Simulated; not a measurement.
Single-point calculation, with input and output: AlBSiH4Cl (charge +1)

The run: single-point calculation of AlBSiH4Cl, charge +1. Method and program: RHF-CCSD(T), frozen core/def2-TZVPP.

The geometry comes from this level: PBE0-D4/def2-TZVP.

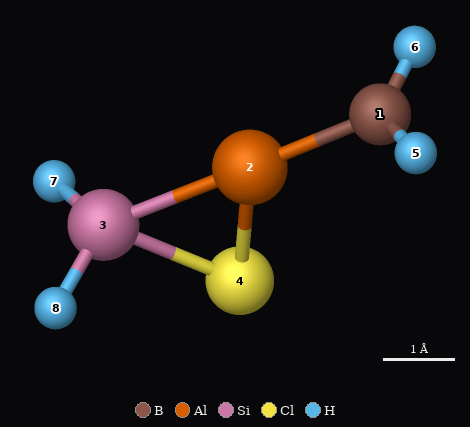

**Figure 1.** The input geometry (ball-and-stick view, seen at a tilt; atoms are numbered from 1 in the order of the input). Sticks mark near contacts.

Input file
```yaml
crystal:
  periodic: [false, false, false]
  atoms:
    - {symbol: B, position_ang: [-0.775767, 2.236473, -0.601791]}
    - {symbol: Al, position_ang: [0.070364, 0.371846, -0.027037]}
    - {symbol: Si, position_ang: [1.046769, -1.686489, 0.622976]}
    - {symbol: Cl, position_ang: [-1.058394, -1.636707, -0.155295]}
    - {symbol: H, position_ang: [-0.648224, 2.601478, -1.726525]}
    - {symbol: H, position_ang: [-1.358718, 2.877031, 0.213301]}
    - {symbol: H, position_ang: [0.937308, -2.217204, 1.996444]}
    - {symbol: H, position_ang: [1.786663, -2.546428, -0.322071]}
basis:
  gaussian: {orbitals: def2-TZVPP}
total_charge: 1
correlation: {method: ccsd_t}
```

Machine: 2 threads of Arm Neoverse V2, 23 GiB of memory available, shared host.

Command:
```bash
dft run in.yaml --threads 2 --pin off --events-out ev --progress --plain --max-ram 4352MiB
```

What the program printed
```
Functional definition: HF
  name "HF"
  cite "Fock, Z. Phys. 61, 126 (1930) doi:10.1007/BF01340294"
  parent pbe
  exchange = exact_x
  correlation = 0
1244 factors; integrals over basis functions are off by at most 8.2e-4 eV
mean field evaluation 1: about -27675.8727 eV, gradient 2.2e1 eV
mean field evaluation 2: about -27676.1250 eV, gradient 2.2e1 eV
mean field evaluation 4: about -27678.1535 eV, gradient 2.7e0 eV
mean field evaluation 8: about -27678.2005 eV, gradient 1.4e-1 eV
mean field evaluation 16: about -27677.6086 eV, gradient 9.6e0 eV
mean field -27678.20068604 eV, -1017.1551142538 hartree, gradient 6.8e-6 eV, S^2 0.000000; 0 other end points of the search recorded, 0 dependent functions left out
16 core orbitals not correlated: weight in the atoms' cores, before any rotation towards them, 1.000 or more for the frozen orbitals, at most 0.000 for the correlated occupied ones
reference -27678.20068604 eV, -1017.1551142538 hartree; 10, 10 occupied and 187, 187 virtual orbitals, 1244 factors
second order -12.37143338 eV of doubles, -0.00000000 eV of singles
cycle   1  -13.46938856 eV  change    -1.1e0 eV  update   8.8e-2
cycle   2  -13.90514930 eV  change   -4.4e-1 eV  update   2.9e-2
cycle   3  -13.96084652 eV  change   -5.6e-2 eV  update   1.2e-2
cycle   4  -13.95399925 eV  change    6.8e-3 eV  update   3.6e-3
cycle   5  -13.95310322 eV  change    9.0e-4 eV  update   1.4e-3
cycle   6  -13.95309328 eV  change    9.9e-6 eV  update   5.1e-4
cycle   7  -13.95304601 eV  change    4.7e-5 eV  update   2.1e-4
cycle   8  -13.95310571 eV  change   -6.0e-5 eV  update   1.0e-4
cycle   9  -13.95313372 eV  change   -2.8e-5 eV  update   4.5e-5
cycle  10  -13.95310857 eV  change    2.5e-5 eV  update   2.1e-5
cycle  11  -13.95310918 eV  change   -6.1e-7 eV  update   9.8e-6
```

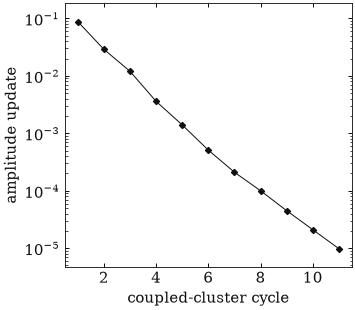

**Figure 2.** Convergence of the coupled-cluster equations: amplitude update against the coupled-cluster cycle. The residual falls at every step.

```
perturbative correction -0.56572240 eV, -0.0207899148 hartree
Total energy: -27692.71951762 eV, -1017.6886714732 hartree
```

Results in brief

| quantity | value |
| --- | --- |
| outcome | converged |
| total energy | −27692.7195 eV |
| mean-field energy | −27678.2007 eV |
| CCSD correlation | −13.9531 eV |
| (T) correction | −0.5657 eV |
| T1 diagnostic | 0.012 |
| SCF solution under orbital rotations | stable |
| wall time | 52 s (CPU time 1.7 min) |
| peak memory | 2.6 GiB |
